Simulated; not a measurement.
# Migration path: V_S in CaLa₂S₄

An S vacancy in CaLa₂S₄ (I4̄2d), in a supercell of 56 atoms with charge +2. A path for an S atom between two relaxed sites was found by the nudged elastic band method with five images, the highest of which climbs to the saddle (PBEsol). Points are images; the line only guides the eye.

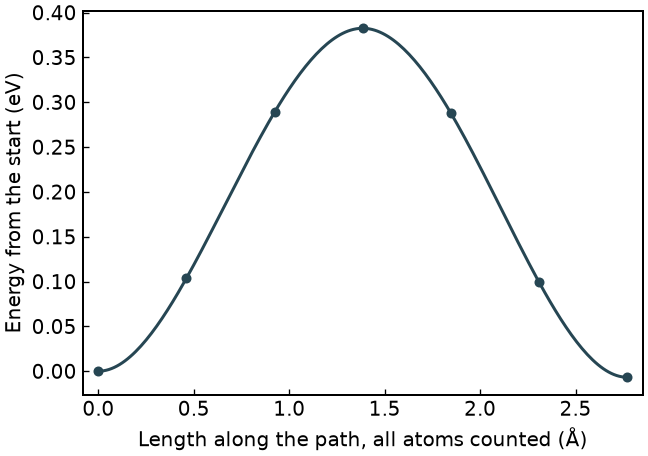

The barrier is 0.38 eV, the same both ways to within 0.01 eV. At the highest image the moving S atom is 2.70 Å from its nearest neighbour, a La atom, against 2.83 Å at the start. With an assumed attempt frequency of 10¹³ per second, that means about 3.8 × 10⁶ hops per second at 300 K. No image-charge correction is applied; it largely cancels along a path at fixed charge. Whether CaLa₂S₄ takes this structure at room conditions isn't tested here.

Values given without a source come from calculations.

Measured cost: 21 s on 1 × NVIDIA GB200 (shared by up to 2 runs) with 32 threads of Arm Neoverse V2, shared host (nudged elastic band, PBEsol, Ca8La16S31, 55 atoms, charge +2, k-mesh 1×1×1, cutoff 420 eV).
